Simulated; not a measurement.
**Single-point calculation, with input and output: K2Se**

K2Se (3 atoms in the cell), computed with DFT PBEsol, scalar-relativistic, plane waves, PAW, no spin polarisation.

The structure derives from an entry of the Crystallography Open Database. It belongs to a series of runs on one base structure; here: volume 36.741 Å³/atom.

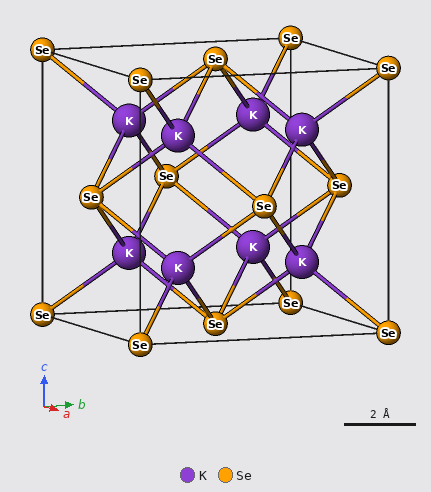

*The structure as given in the input (ball-and-stick view of the cell 4 times as large as that of the calculation, set on its symmetry axes, seen slightly off an axis).*

Near neighbours in the crystal (not all of them lie inside the picture): K has 4 Se at 3.30 Å; Se has 8 K at 3.30 Å.

Summary:

| quantity | value |
| --- | --- |
| outcome | converged |
| space group (tolerance 0.01 Å) | Fm-3m (225) |
| electrons treated | 34 |
| free energy | −8459.5315 eV |
| Fermi energy | 3.933 eV |
| gap on the k-point mesh | 2.11 eV |
| pressure | 0.00 GPa |
| largest force (length of the vector) | under 0.001 eV/Å |
| hardware | 8 threads of Arm Neoverse V2, 24 GiB of memory available, shared host |
| wall time | 0.73 s (CPU time 3.9 s) |
| peak memory | 0.45 GiB |

The input:
```yaml
crystal:
  lattice:
    - [0.0, 3.8055144227, 3.8055144227]
    - [3.8055144227, 0.0, 3.8055144227]
    - [3.8055144227, 3.8055144227, 0.0]
  atoms:
    - { symbol: K, position: [0.25, 0.25, 0.25] }
    - { symbol: K, position: [0.75, 0.75, 0.75] }
    - { symbol: Se, position: [0.0, 0.0, 0.0] }
basis:
  ecutwfc: 420
  ecutrho_ratio: 4
kpoints:
  mp_grid: { grid: [8, 8, 8] }
hamiltonian:
  xc: pbesol
scf:
  occupations: { method: gaussian, width: 0.05 }
output:
  forces: true
  stress: true
  eigenvalues: true
```

Launch command:
```bash
dft run input.yaml --threads 8 --pin off --max-ram 15360MiB --backend cpu --events-out ev --progress --plain --runs-dir out
```

The program's output:
```
Engine: dft, aarch64-unknown-linux-gnu
Pseudopotentials: kind: paw
Pseudopotential: K, paw, valence charge 9, recommended cutoff 420 eV (normal), K.paw
Pseudopotential: Se, paw, valence charge 16, recommended cutoff 420 eV (normal), Se.paw
Functional definition: PBEsol
  exchange = pbesol_x
  correlation = pbesol_c
Crystal: 3 atoms, lattice volume = 110.222 Å³
Basis set: ecut = 420 eV, 2109 PW (Γ), exchange–correlation on 72×72×72 points (8 copies of the dense FFT grid, shifted against one another)
Bands: 21, of which v1, the nominal top of the filled ones, is band 17 counted from 1 (16 counted from 0)
Symmetry: 48 space group operations
Space group: Fm-3m (ITA 225), of the structure as read, at distance tolerance 4.8e-5 Å
k-points: 29 of 512
Non-local potential: K, projectors of the file, l = 0: 3, l = 1: 2, l = 2: 2
Non-local potential: Se, projectors of the file, l = 0: 2, l = 1: 2, l = 2: 3, l = 3: 1
PAW form: soft (Blöchl's): semilocal exchange-correlation on the pseudo side does not see the compensation charge
PAW frozen core: K, regenerated for the run's functional, and the local potential with it (the file was generated under x = pbe(κ = 0.804, μ = 0.2195149727645171), c = pbe(β = 0.06672455060314922))
PAW frozen core: Se, regenerated for the run's functional, and the local potential with it (the file was generated under x = pbe(κ = 0.804, μ = 0.2195149727645171), c = pbe(β = 0.06672455060314922))
PAW one-centre angular grid: K, 110 points (default); XC on 64 Gauss nodes
PAW one-centre angular grid: Se, 590 points (default); XC on 64 Gauss nodes
Initial density: superposition of atomic densities (neutral atoms: chi_scale 0, normalization atom), corrected by the library's trained network
Initial wavefunctions: pseudopotential atomic-orbital guess
Functional: x = pbesol(κ = 0.804, μ = 0.12345679012345678), c = pbesol(β = 0.046)
SCF iter   1: F=—  HF=-8459.534011 eV  |F-HF|=—  |Δ(HF+E_count)|=         —  Δρ=2.03e-3  dr2=4.13e-3  ethr=1.77e-3  ⟨swp⟩=5.9  Hψ=2900  notcnv=0
preconditioner: auto → none  [insulator: Δε(μ)=2.109 eV  Ē_g=13.799 eV  σ=0.050 eV  W_gap=1.00  n_scr=14 (ndim 8)  ℏωp=15.8 eV  f_vac=0.193  D(μ)=0.00/eV (n_scr^D=0)  ε∞_Penn≈2.3]
SCF iter   2: F=—  HF=-8459.531388 eV  |F-HF|=—  |Δ(HF+E_count)|=   2.62e-3  Δρ=7.46e-4  dr2=2.44e-4  ethr=1.22e-5  ⟨swp⟩=2.0  Hψ=1232  notcnv=0
SCF iter   3: F=—  HF=-8459.531446 eV  |F-HF|=—  |Δ(HF+E_count)|=   5.84e-5  Δρ=2.72e-4  dr2=4.47e-5  ethr=7.18e-7  ⟨swp⟩=2.8  Hψ=990  notcnv=0
SCF iter   4: F=—  HF=-8459.531471 eV  |F-HF|=—  |Δ(HF+E_count)|=   2.48e-5  Δρ=7.74e-5  dr2=8.87e-6  ethr=1.31e-7  ⟨swp⟩=2.4  Hψ=865  notcnv=0
SCF iter   5: F=—  HF=-8459.531469 eV  |F-HF|=—  |Δ(HF+E_count)|=   1.81e-6  Δρ=1.10e-5  dr2=1.18e-7  ethr=2.61e-8  ⟨swp⟩=3.0  Hψ=1102  notcnv=0
SCF iter   6: F=-8459.531469 eV  HF=-8459.531469 eV  |F-HF|=2.12e-8  |Δ(HF+E_count)|=   3.41e-7  Δρ=2.48e-6  dr2=6.25e-9  ethr=2.94e-10  ⟨swp⟩=6.1  Hψ=2618  notcnv=0
SCF 1 converged in 6 iterations: F = -8459.531469 eV  dr2 = 6.25e-9
  greatest PAW one-centre occupation: 1.000 electrons in one spin orbital (limit 2), on the Se atom at site 2 (counted from 0), in its partial waves of l = 2
```

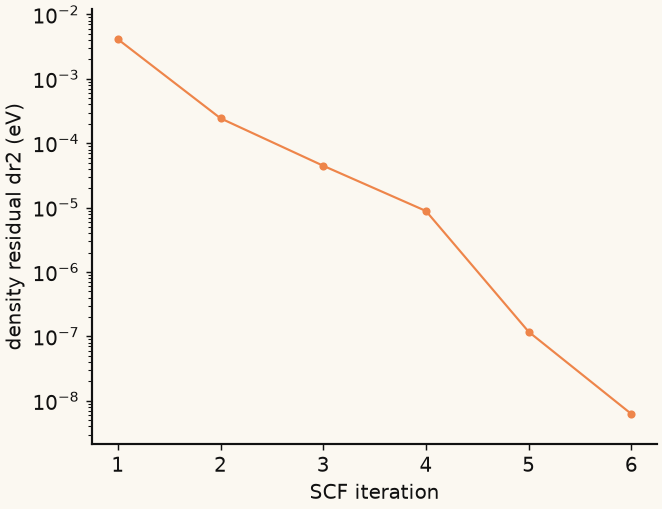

*Convergence of the self-consistent field: density residual dr2 against the SCF iteration.*

The residual falls at every step.

```
SCF converged after 6 iterations
Free energy (F): -8459.531469 eV
Harris-Foulkes:  -8459.531469 eV  (|F-HF|=2.12e-8)
Internal energy: -8459.531469 eV  (E = F + TS)
E sigma→0 (E₀):  -8459.531469 eV
Fermi energy:    3.932952 eV
--- Per-component energies (eV) ---
  E_band       = -640.861376
  E_kinetic    = 627.461560
  E_local      = -4250.951668  (includes V_loc(G=0)·N_el)
  E_nonlocal   = -565.787454
  E_hartree    = 1907.832324
  E_xc         = -371.073883
  E_vxc        = -426.505791  (∫ρ·V_xc dr)
  E_paw        = -3391.348389  (= ΣΔE_a)
  E_vpaw       = 159.256742  (= ΣTr[D̂ρ^β])
  E_aug_tail   = -0.000572  (compensation charges beyond the density's cutoff)
  E_ewald      = -2416.887608
  E_core_change = 1.224221  (= ΣΔE_core)
  E_smearing   = -0.000000  (= −TS)
  E_closure    = 0.000000  (closes the sum)
  Σ components = -8459.531469   (vs F -8459.531469, Δ=0.00e0)
--- Forces (eV/Å), atoms counted from 1 ---
  atom   1  K      0.00000000    -0.00000000     0.00000000
  atom   2  K      0.00000000    -0.00000000     0.00000000
  atom   3  Se    -0.00000000     0.00000000     0.00000000
  max |Σ_I F_I| component: 2.31e-17 eV/Å
--- Stress (GPa, compression-positive) ---
        0.000488      -0.000000      -0.000000
       -0.000000       0.000488       0.000000
        0.000000      -0.000000       0.000488
  P = ⅓ Tr σ = 0.0005 GPa (0.005 kbar)
--- Band table (eV; the first three rows and the last of 29) ---
  k-point 0: bands = ["-42.0066", "-42.0066", "-42.0066", "-42.0048", "-42.0048", "-26.2275", "-26.1652", "-9.8812", "-9.8812", "-9.8812", "-9.6848", "-9.6848", "-9.6848", "-7.1779", "2.7185", "2.7185", "2.7185", "4.9871", "8.1646", "8.1646", "10.2663"]
  k-point 1: bands = ["-42.0066", "-42.0066", "-42.0066", "-42.0048", "-42.0048", "-26.2251", "-26.1675", "-9.8785", "-9.8747", "-9.8747", "-9.7082", "-9.6932", "-9.6932", "-7.1479", "2.5793", "2.7353", "2.7353", "5.3351", "8.1735", "8.1735", "9.8530"]
  k-point 2: bands = ["-42.0066", "-42.0066", "-42.0066", "-42.0048", "-42.0048", "-26.2180", "-26.1740", "-9.8752", "-9.8558", "-9.8558", "-9.7591", "-9.7167", "-9.7167", "-7.0788", "2.3576", "2.7759", "2.7759", "6.0883", "8.2284", "8.2284", "9.0930"]
  k-point 28: bands = ["-42.0066", "-42.0066", "-42.0066", "-42.0048", "-42.0048", "-26.1953", "-26.1953", "-10.0511", "-9.9542", "-9.7959", "-9.7959", "-9.6422", "-9.6398", "-6.9414", "2.4573", "2.4573", "2.8553", "6.4111", "8.4266", "8.4266", "9.2149"]
```
